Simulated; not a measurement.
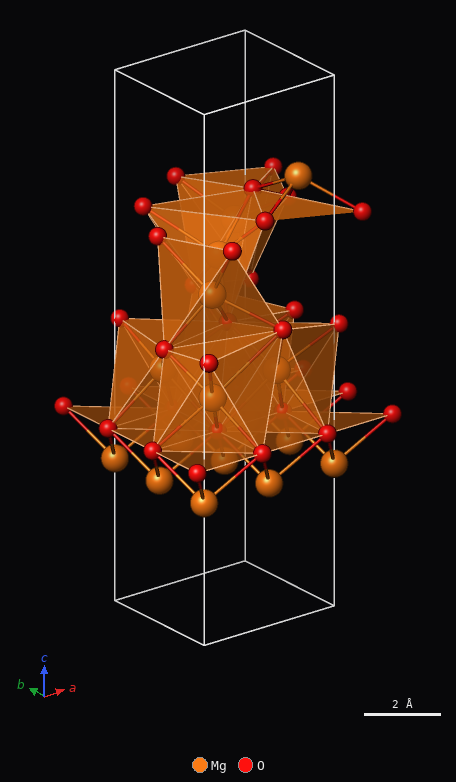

**Figure 1.** The starting structure (polyhedral view of the cell of the calculation, with the vacuum cut short, seen slightly off an axis; polyhedra are completed across the faces of the cell). An atom can appear more than once, as a periodic image.

## Molecular dynamics, with input and output: MgO (part 1 of 5)

- system: MgO (slab, 24 atoms in the cell)
- method: DFT PBE, scalar-relativistic, plane waves, PAW, PAW set soft_1, no spin polarisation

The structure derives from an entry of the Crystallography Open Database. The input holds or restrains some coordinates. It belongs to a series of runs on one base structure; here: dynamics from the last frame of the run before.

### The program's output
```
Warning: md: disabling space-group detection — thermal motion breaks the input geometry's symmetry, so no spatial operation reduces the k-mesh or symmetrises the density; time reversal is kept, so that k and −k are solved as one point where they differ and the mesh holds both, and exact exchange and, on two spinor components, a DFT+U term hold to it where the run has them: on two components no moment then forms, and a state that bears one, which a typed moment (crystal.atoms[].spin; refused beside efield: under a hybrid functional) reaches, can lie lower, under hf by electronvolts; crystal.symmetry.detect: false (a key that needs symmetry detection or time reversal refuses this as the deck is read) with time_reversal: false beside it drops time reversal too
Engine: dft, aarch64-unknown-linux-gnu
Pseudopotentials: kind: paw
Pseudopotential: Mg, paw, valence charge 10, recommended cutoff 420 eV (normal), [file]
Pseudopotential: O, paw, valence charge 6, recommended cutoff 420 eV (normal), [file]
Functional definition: PBE
  parameter kappa = 0.804
  parameter beta = 0.06672455060314922
  exchange = pbe_x(kappa = kappa, mu = beta*pi^2/3)
  correlation = pbe_c(beta = beta)
Crystal: 24 atoms, lattice volume = 568.343 Å³
Basis set: ecut = 420 eV, 11055 PW (Γ), exchange–correlation on 80×80×256 points (8 copies of the dense FFT grid, shifted against one another)
Bands: 120, of which v1, the nominal top of the filled ones, is band 96 counted from 1 (95 counted from 0)
Symmetry: 1 space group operations
k-points: 4
Non-local potential: Mg, projectors of the file, l = 0: 3, l = 1: 2, l = 2: 1
Non-local potential: O, projectors of the file, l = 0: 2, l = 1: 2, l = 2: 1
PAW form: soft (Blöchl's): semilocal exchange-correlation on the pseudo side does not see the compensation charge
PAW one-centre angular grid: Mg, 110 points (default); XC on 64 Gauss nodes
PAW one-centre angular grid: O, 110 points (default); XC on 64 Gauss nodes
Initial density: superposition of atomic densities (neutral atoms: chi_scale 0, normalization atom)
Initial wavefunctions: pseudopotential atomic-orbital guess
Functional: x = pbe(κ = 0.804, μ = 0.2195149727645171), c = pbe(β = 0.06672455060314922)
SCF iter   1: F=—  HF=-29936.657557 eV  |F-HF|=—  |Δ(HF+E_count)|=         —  Δρ=1.15e-1  dr2=1.13e2  ethr=3.10e-3  ⟨swp⟩=8.0  Hψ=2079  notcnv=0  defer=38
preconditioner: auto → LDOS  [metal: Δε(μ)=0.009 eV  Ē_g=12.011 eV  σ=0.050 eV  W_gap=0.05  n_scr=108 (ndim 8)  ℏωp=13.4 eV  f_vac=0.462  D(μ)=14.67/eV (n_scr^D=84)  β→1.0]
SCF iter   2: F=—  HF=-30075.184056 eV  |F-HF|=—  |Δ(HF+E_count)|=    1.39e2  Δρ=2.87e-1  dr2=2.85e3  ethr=3.10e-3  ⟨swp⟩=8.8  Hψ=1477  notcnv=0  defer=68  recentre
SCF iter   3: F=—  HF=-29922.433897 eV  |F-HF|=—  |Δ(HF+E_count)|=    1.53e2  Δρ=6.66e-2  dr2=6.32e1  ethr=3.10e-3  ⟨swp⟩=4.0  Hψ=1175  notcnv=0  defer=57
SCF iter   4: F=—  HF=-29915.602549 eV  |F-HF|=—  |Δ(HF+E_count)|=    6.83e0  Δρ=3.25e-2  dr2=9.27e1  ethr=3.10e-3  ⟨swp⟩=3.2  Hψ=787  notcnv=0  defer=70
SCF iter   5: F=—  HF=-29912.007394 eV  |F-HF|=—  |Δ(HF+E_count)|=    3.60e0  Δρ=2.02e-2  dr2=2.48e1  ethr=3.10e-3  ⟨swp⟩=3.0  Hψ=738  notcnv=0  defer=64
SCF iter   6: F=—  HF=-29909.907592 eV  |F-HF|=—  |Δ(HF+E_count)|=    2.10e0  Δρ=2.89e-2  dr2=6.99e0  ethr=3.10e-3  ⟨swp⟩=3.2  Hψ=724  notcnv=0  defer=71
SCF iter   7: F=—  HF=-29909.118713 eV  |F-HF|=—  |Δ(HF+E_count)|=   7.89e-1  Δρ=1.65e-2  dr2=5.08e0  ethr=3.10e-3  ⟨swp⟩=3.5  Hψ=627  notcnv=0  defer=65
SCF iter   8: F=—  HF=-29909.252200 eV  |F-HF|=—  |Δ(HF+E_count)|=   1.33e-1  Δρ=1.46e-2  dr2=1.61e1  ethr=2.65e-3  ⟨swp⟩=4.0  Hψ=579  notcnv=0  defer=58  recentre
SCF iter   9: F=—  HF=-29909.178975 eV  |F-HF|=—  |Δ(HF+E_count)|=   7.32e-2  Δρ=2.28e-2  dr2=5.11e0  ethr=2.65e-3  ⟨swp⟩=4.2  Hψ=505  notcnv=0  defer=60
SCF iter  10: F=—  HF=-29908.962741 eV  |F-HF|=—  |Δ(HF+E_count)|=   2.16e-1  Δρ=1.58e-2  dr2=3.36e0  ethr=2.65e-3  ⟨swp⟩=2.0  Hψ=568  notcnv=0  defer=65
SCF iter  11: F=—  HF=-29908.849685 eV  |F-HF|=—  |Δ(HF+E_count)|=   1.13e-1  Δρ=1.52e-2  dr2=3.05e0  ethr=1.75e-3  ⟨swp⟩=1.5  Hψ=420  notcnv=0  defer=65
SCF iter  12: F=—  HF=-29908.814051 eV  |F-HF|=—  |Δ(HF+E_count)|=   3.56e-2  Δρ=1.82e-2  dr2=4.69e0  ethr=1.59e-3  ⟨swp⟩=2.5  Hψ=574  notcnv=0  defer=63
SCF iter  13: F=—  HF=-29908.730997 eV  |F-HF|=—  |Δ(HF+E_count)|=   8.31e-2  Δρ=9.82e-3  dr2=1.32e0  ethr=1.59e-3  ⟨swp⟩=2.0  Hψ=427  notcnv=0  defer=63
SCF iter  14: F=—  HF=-29908.705028 eV  |F-HF|=—  |Δ(HF+E_count)|=   2.60e-2  Δρ=4.47e-3  dr2=3.81e-1  ethr=6.88e-4  ⟨swp⟩=2.2  Hψ=437  notcnv=0  defer=63
SCF iter  15: F=—  HF=-29908.699983 eV  |F-HF|=—  |Δ(HF+E_count)|=   5.05e-3  Δρ=1.99e-3  dr2=6.08e-2  ethr=1.99e-4  ⟨swp⟩=2.0  Hψ=462  notcnv=0  defer=63
SCF iter  16: F=—  HF=-29908.699328 eV  |F-HF|=—  |Δ(HF+E_count)|=   6.55e-4  Δρ=1.33e-3  dr2=2.15e-2  ethr=3.17e-5  ⟨swp⟩=1.8  Hψ=525  notcnv=0  defer=61
SCF iter  17: F=—  HF=-29908.698970 eV  |F-HF|=—  |Δ(HF+E_count)|=   3.58e-4  Δρ=8.58e-4  dr2=7.62e-3  ethr=1.12e-5  ⟨swp⟩=1.8  Hψ=422  notcnv=0  defer=61
SCF iter  18: F=—  HF=-29908.698940 eV  |F-HF|=—  |Δ(HF+E_count)|=   2.97e-5  Δρ=7.45e-4  dr2=6.58e-3  ethr=3.97e-6  ⟨swp⟩=2.0  Hψ=439  notcnv=0  defer=61
SCF iter  19: F=—  HF=-29908.698780 eV  |F-HF|=—  |Δ(HF+E_count)|=   1.61e-4  Δρ=3.07e-4  dr2=2.95e-3  ethr=3.43e-6  ⟨swp⟩=1.0  Hψ=419  notcnv=0  defer=61
SCF iter  20: F=—  HF=-29908.698738 eV  |F-HF|=—  |Δ(HF+E_count)|=   4.11e-5  Δρ=1.29e-4  dr2=2.20e-4  ethr=1.54e-6  ⟨swp⟩=2.0  Hψ=446  notcnv=0  defer=61
SCF iter  21: F=—  HF=-29908.698730 eV  |F-HF|=—  |Δ(HF+E_count)|=   8.16e-6  Δρ=5.02e-5  dr2=1.52e-5  ethr=1.14e-7  ⟨swp⟩=2.0  Hψ=538  notcnv=0  defer=61
SCF iter  22: F=—  HF=-29908.698985 eV  |F-HF|=—  |Δ(HF+E_count)|=   2.55e-4  Δρ=3.81e-5  dr2=9.54e-6  ethr=7.91e-9  ⟨swp⟩=2.0  Hψ=533  notcnv=0  defer=61
SCF iter  23: F=—  HF=-29908.698986 eV  |F-HF|=—  |Δ(HF+E_count)|=   7.25e-7  Δρ=2.79e-5  dr2=4.72e-6  ethr=4.97e-9  ⟨swp⟩=1.5  Hψ=422  notcnv=0  defer=61
SCF iter  24: F=—  HF=-29908.698987 eV  |F-HF|=—  |Δ(HF+E_count)|=   1.04e-6  Δρ=1.87e-5  dr2=2.23e-6  ethr=2.46e-9  ⟨swp⟩=2.0  Hψ=529  notcnv=0  defer=61
SCF iter  25: F=—  HF=-29908.698988 eV  |F-HF|=—  |Δ(HF+E_count)|=   5.78e-7  Δρ=1.23e-5  dr2=1.01e-6  ethr=1.16e-9  ⟨swp⟩=1.8  Hψ=493  notcnv=0  defer=61
SCF iter  26: F=—  HF=-29908.698988 eV  |F-HF|=—  |Δ(HF+E_count)|=   2.50e-7  Δρ=7.57e-6  dr2=4.16e-7  ethr=5.25e-10  ⟨swp⟩=2.0  Hψ=566  notcnv=0  defer=61
SCF iter  27: F=—  HF=-29908.698988 eV  |F-HF|=—  |Δ(HF+E_count)|=  9.64e-10  Δρ=4.12e-6  dr2=1.15e-7  ethr=2.16e-10  ⟨swp⟩=2.0  Hψ=742  notcnv=0  defer=61
SCF iter  28: F=—  HF=-29908.698988 eV  |F-HF|=—  |Δ(HF+E_count)|=   8.31e-9  Δρ=2.71e-6  dr2=4.94e-8  ethr=6.00e-11  ⟨swp⟩=2.0  Hψ=530  notcnv=0  defer=61
SCF iter  29: F=—  HF=-29908.698988 eV  |F-HF|=—  |Δ(HF+E_count)|=   3.15e-9  Δρ=1.89e-6  dr2=2.44e-8  ethr=1.25e-11  ⟨swp⟩=4.0  Hψ=1356  notcnv=0
SCF iter  30: F=-29908.698988 eV  HF=-29908.698988 eV  |F-HF|=2.00e-10  |Δ(HF+E_count)|=   1.70e-9  Δρ=9.23e-7  dr2=5.79e-9  ethr=1.25e-11  ⟨swp⟩=4.0  Hψ=1352  notcnv=0
SCF 1 converged in 30 iterations: F = -29908.698988 eV  dr2 = 5.79e-9
  greatest PAW one-centre occupation: 1.000 electrons in one spin orbital (limit 2), on the Mg atom at site 20 (counted from 0), in its partial waves of l = 1
md step     0: t =     0.00 fs  T =  2400.0 K  F+E_penalty+E_count = -29908.69898805 eV  E_kin = 4.963584 eV  conserved = -29903.73540409 eV  (30 SCF iters)
Initial density: handed on by an earlier stage of this run
Initial wavefunctions: those handed on with the density
[...]
preconditioner: auto → LDOS  [metal: Δε(μ)=0.019 eV  Ē_g=11.760 eV  σ=0.050 eV  W_gap=0.10  n_scr=108 (ndim 8)  ℏωp=15.1 eV  f_vac=0.476  D(μ)=18.33/eV (n_scr^D=134)  β→1.0]
md step     1: t =     1.00 fs  T =  2363.2 K  F+E_penalty+E_count = -29908.62276050 eV  E_kin = 4.887537 eV  conserved = -29903.73522393 eV  (16 SCF iters)
[... from here on the SCF iterations and repeated set-up lines of each step are left out, up to the last step ...]
md step     2: t =     2.00 fs  T =  2316.0 K  F+E_penalty+E_count = -29908.52485354 eV  E_kin = 4.789843 eV  conserved = -29903.73501019 eV  (16 SCF iters)
md step     3: t =     3.00 fs  T =  2260.2 K  F+E_penalty+E_count = -29908.40924853 eV  E_kin = 4.674504 eV  conserved = -29903.73474501 eV  (16 SCF iters)
md step     4: t =     4.00 fs  T =  2198.3 K  F+E_penalty+E_count = -29908.28081282 eV  E_kin = 4.546397 eV  conserved = -29903.73441591 eV  (15 SCF iters)
md step     5: t =     5.00 fs  T =  2133.0 K  F+E_penalty+E_count = -29908.14543804 eV  E_kin = 4.411412 eV  conserved = -29903.73402557 eV  (7 SCF iters)
md step     6: t =     6.00 fs  T =  2067.7 K  F+E_penalty+E_count = -29908.00993558 eV  E_kin = 4.276335 eV  conserved = -29903.73360094 eV  (6 SCF iters)
md step     7: t =     7.00 fs  T =  2005.8 K  F+E_penalty+E_count = -29907.88157392 eV  E_kin = 4.148378 eV  conserved = -29903.73319594 eV  (5 SCF iters)
md step     8: t =     8.00 fs  T =  1950.7 K  F+E_penalty+E_count = -29907.76724297 eV  E_kin = 4.034360 eV  conserved = -29903.73288317 eV  (3 SCF iters)
md step     9: t =     9.00 fs  T =  1904.9 K  F+E_penalty+E_count = -29907.67237315 eV  E_kin = 3.939644 eV  conserved = -29903.73272920 eV  (5 SCF iters)
md step    10: t =    10.00 fs  T =  1869.8 K  F+E_penalty+E_count = -29907.59987338 eV  E_kin = 3.867092 eV  conserved = -29903.73278111 eV  (13 SCF iters)
md step    11: t =    11.00 fs  T =  1845.3 K  F+E_penalty+E_count = -29907.54942704 eV  E_kin = 3.816380 eV  conserved = -29903.73304693 eV  (5 SCF iters)
md step    12: t =    12.00 fs  T =  1829.6 K  F+E_penalty+E_count = -29907.51741648 eV  E_kin = 3.783935 eV  conserved = -29903.73348173 eV  (5 SCF iters)
md step    13: t =    13.00 fs  T =  1819.8 K  F+E_penalty+E_count = -29907.49757985 eV  E_kin = 3.763578 eV  conserved = -29903.73400156 eV  (6 SCF iters)
md step    14: t =    14.00 fs  T =  1812.1 K  F+E_penalty+E_count = -29907.48227724 eV  E_kin = 3.747775 eV  conserved = -29903.73450189 eV  (6 SCF iters)
md step    15: t =    15.00 fs  T =  1803.1 K  F+E_penalty+E_count = -29907.46406729 eV  E_kin = 3.729185 eV  conserved = -29903.73488277 eV  (5 SCF iters)
md step    16: t =    16.00 fs  T =  1790.1 K  F+E_penalty+E_count = -29907.43723814 eV  E_kin = 3.702174 eV  conserved = -29903.73506454 eV  (5 SCF iters)
md step    17: t =    17.00 fs  T =  1771.6 K  F+E_penalty+E_count = -29907.39897279 eV  E_kin = 3.663966 eV  conserved = -29903.73500729 eV  (7 SCF iters)
md step    18: t =    18.00 fs  T =  1748.0 K  F+E_penalty+E_count = -29907.34992032 eV  E_kin = 3.615198 eV  conserved = -29903.73472266 eV  (6 SCF iters)
md step    19: t =    19.00 fs  T =  1721.2 K  F+E_penalty+E_count = -29907.29404091 eV  E_kin = 3.559770 eV  conserved = -29903.73427085 eV  (5 SCF iters)
md step    20: t =    20.00 fs  T =  1694.2 K  F+E_penalty+E_count = -29907.23771589 eV  E_kin = 3.503966 eV  conserved = -29903.73374971 eV  (13 SCF iters)
md step    21: t =    21.00 fs  T =  1670.6 K  F+E_penalty+E_count = -29907.18827461 eV  E_kin = 3.454999 eV  conserved = -29903.73327577 eV  (6 SCF iters)
md step    22: t =    22.00 fs  T =  1653.3 K  F+E_penalty+E_count = -29907.15226873 eV  E_kin = 3.419314 eV  conserved = -29903.73295474 eV  (5 SCF iters)
md step    23: t =    23.00 fs  T =  1644.5 K  F+E_penalty+E_count = -29907.13394897 eV  E_kin = 3.401102 eV  conserved = -29903.73284747 eV  (4 SCF iters)
md step    24: t =    24.00 fs  T =  1644.7 K  F+E_penalty+E_count = -29907.13436690 eV  E_kin = 3.401411 eV  conserved = -29903.73295541 eV  (4 SCF iters)
md step    25: t =    25.00 fs  T =  1652.7 K  F+E_penalty+E_count = -29907.15133380 eV  E_kin = 3.418105 eV  conserved = -29903.73322904 eV  (5 SCF iters)
md step    26: t =    26.00 fs  T =  1666.5 K  F+E_penalty+E_count = -29907.18016793 eV  E_kin = 3.446580 eV  conserved = -29903.73358745 eV  (4 SCF iters)
md step    27: t =    27.00 fs  T =  1683.1 K  F+E_penalty+E_count = -29907.21490502 eV  E_kin = 3.480960 eV  conserved = -29903.73394532 eV  (5 SCF iters)
md step    28: t =    28.00 fs  T =  1699.7 K  F+E_penalty+E_count = -29907.24955418 eV  E_kin = 3.515316 eV  conserved = -29903.73423778 eV  (4 SCF iters)
md step    29: t =    29.00 fs  T =  1713.9 K  F+E_penalty+E_count = -29907.27906305 eV  E_kin = 3.544631 eV  conserved = -29903.73443224 eV  (5 SCF iters)
md step    30: t =    30.00 fs  T =  1723.9 K  F+E_penalty+E_count = -29907.29983672 eV  E_kin = 3.565309 eV  conserved = -29903.73452732 eV  (14 SCF iters)
md step    31: t =    31.00 fs  T =  1728.7 K  F+E_penalty+E_count = -29907.30983125 eV  E_kin = 3.575292 eV  conserved = -29903.73453970 eV  (5 SCF iters)
md step    32: t =    32.00 fs  T =  1728.0 K  F+E_penalty+E_count = -29907.30835209 eV  E_kin = 3.573859 eV  conserved = -29903.73449296 eV  (6 SCF iters)
md step    33: t =    33.00 fs  T =  1722.0 K  F+E_penalty+E_count = -29907.29571609 eV  E_kin = 3.561306 eV  conserved = -29903.73441035 eV  (5 SCF iters)
md step    34: t =    34.00 fs  T =  1711.0 K  F+E_penalty+E_count = -29907.27290049 eV  E_kin = 3.538589 eV  conserved = -29903.73431193 eV  (4 SCF iters)
md step    35: t =    35.00 fs  T =  1695.7 K  F+E_penalty+E_count = -29907.24124742 eV  E_kin = 3.507035 eV  conserved = -29903.73421201 eV  (4 SCF iters)
md step    36: t =    36.00 fs  T =  1676.9 K  F+E_penalty+E_count = -29907.20224577 eV  E_kin = 3.468130 eV  conserved = -29903.73411548 eV  (4 SCF iters)
md step    37: t =    37.00 fs  T =  1655.3 K  F+E_penalty+E_count = -29907.15738806 eV  E_kin = 3.423361 eV  conserved = -29903.73402683 eV  (5 SCF iters)
md step    38: t =    38.00 fs  T =  1631.5 K  F+E_penalty+E_count = -29907.10808818 eV  E_kin = 3.374138 eV  conserved = -29903.73395010 eV  (7 SCF iters)
md step    39: t =    39.00 fs  T =  1606.1 K  F+E_penalty+E_count = -29907.05564016 eV  E_kin = 3.321756 eV  conserved = -29903.73388412 eV  (4 SCF iters)
md step    40: t =    40.00 fs  T =  1579.8 K  F+E_penalty+E_count = -29907.00120551 eV  E_kin = 3.267378 eV  conserved = -29903.73382755 eV  (13 SCF iters)
md step    41: t =    41.00 fs  T =  1553.1 K  F+E_penalty+E_count = -29906.94582518 eV  E_kin = 3.212048 eV  conserved = -29903.73377726 eV  (7 SCF iters)
md step    42: t =    42.00 fs  T =  1526.3 K  F+E_penalty+E_count = -29906.89045548 eV  E_kin = 3.156726 eV  conserved = -29903.73372997 eV  (5 SCF iters)
md step    43: t =    43.00 fs  T =  1500.0 K  F+E_penalty+E_count = -29906.83602026 eV  E_kin = 3.102337 eV  conserved = -29903.73368300 eV  (4 SCF iters)
md step    44: t =    44.00 fs  T =  1474.7 K  F+E_penalty+E_count = -29906.78346582 eV  E_kin = 3.049834 eV  conserved = -29903.73363225 eV  (6 SCF iters)
md step    45: t =    45.00 fs  T =  1450.7 K  F+E_penalty+E_count = -29906.73380355 eV  E_kin = 3.000228 eV  conserved = -29903.73357552 eV  (5 SCF iters)
md step    46: t =    46.00 fs  T =  1428.6 K  F+E_penalty+E_count = -29906.68813248 eV  E_kin = 2.954620 eV  conserved = -29903.73351269 eV  (4 SCF iters)
md step    47: t =    47.00 fs  T =  1409.1 K  F+E_penalty+E_count = -29906.64764308 eV  E_kin = 2.914199 eV  conserved = -29903.73344408 eV  (4 SCF iters)
md step    48: t =    48.00 fs  T =  1392.7 K  F+E_penalty+E_count = -29906.61361099 eV  E_kin = 2.880243 eV  conserved = -29903.73336776 eV  (6 SCF iters)
md step    49: t =    49.00 fs  T =  1380.0 K  F+E_penalty+E_count = -29906.58737657 eV  E_kin = 2.854089 eV  conserved = -29903.73328784 eV  (5 SCF iters)
md step    50: t =    50.00 fs  T =  1371.8 K  F+E_penalty+E_count = -29906.57027865 eV  E_kin = 2.837064 eV  conserved = -29903.73321503 eV  (14 SCF iters)
md step    51: t =    51.00 fs  T =  1368.5 K  F+E_penalty+E_count = -29906.56352085 eV  E_kin = 2.830361 eV  conserved = -29903.73315994 eV  (6 SCF iters)
md step    52: t =    52.00 fs  T =  1370.7 K  F+E_penalty+E_count = -29906.56800709 eV  E_kin = 2.834873 eV  conserved = -29903.73313391 eV  (6 SCF iters)
md step    53: t =    53.00 fs  T =  1378.5 K  F+E_penalty+E_count = -29906.58419706 eV  E_kin = 2.851054 eV  conserved = -29903.73314281 eV  (6 SCF iters)
md step    54: t =    54.00 fs  T =  1392.0 K  F+E_penalty+E_count = -29906.61199741 eV  E_kin = 2.878806 eV  conserved = -29903.73319111 eV  (4 SCF iters)
md step    55: t =    55.00 fs  T =  1410.6 K  F+E_penalty+E_count = -29906.65069752 eV  E_kin = 2.917417 eV  conserved = -29903.73328082 eV  (6 SCF iters)
md step    56: t =    56.00 fs  T =  1433.9 K  F+E_penalty+E_count = -29906.69897492 eV  E_kin = 2.965568 eV  conserved = -29903.73340649 eV  (4 SCF iters)
md step    57: t =    57.00 fs  T =  1460.9 K  F+E_penalty+E_count = -29906.75498657 eV  E_kin = 3.021432 eV  conserved = -29903.73355427 eV  (4 SCF iters)
md step    58: t =    58.00 fs  T =  1490.6 K  F+E_penalty+E_count = -29906.81654451 eV  E_kin = 3.082839 eV  conserved = -29903.73370597 eV  (5 SCF iters)
md step    59: t =    59.00 fs  T =  1521.9 K  F+E_penalty+E_count = -29906.88134515 eV  E_kin = 3.147497 eV  conserved = -29903.73384833 eV  (5 SCF iters)
md step    60: t =    60.00 fs  T =  1553.7 K  F+E_penalty+E_count = -29906.94720574 eV  E_kin = 3.213235 eV  conserved = -29903.73397056 eV  (13 SCF iters)
md step    61: t =    61.00 fs  T =  1585.1 K  F+E_penalty+E_count = -29907.01225960 eV  E_kin = 3.278196 eV  conserved = -29903.73406366 eV  (6 SCF iters)
```

The PBE dynamics run behind this (24 atoms in its input) took 28 min of wall time on 2 threads of Arm Neoverse V1, with a peak memory of 1.2 GiB. Launch command: `dft run input.yaml --threads 2 --pin off --max-ram 5120MiB --backend cpu --events-out ev --progress --plain --runs-dir out`. The host was shared, and the program was a development build.
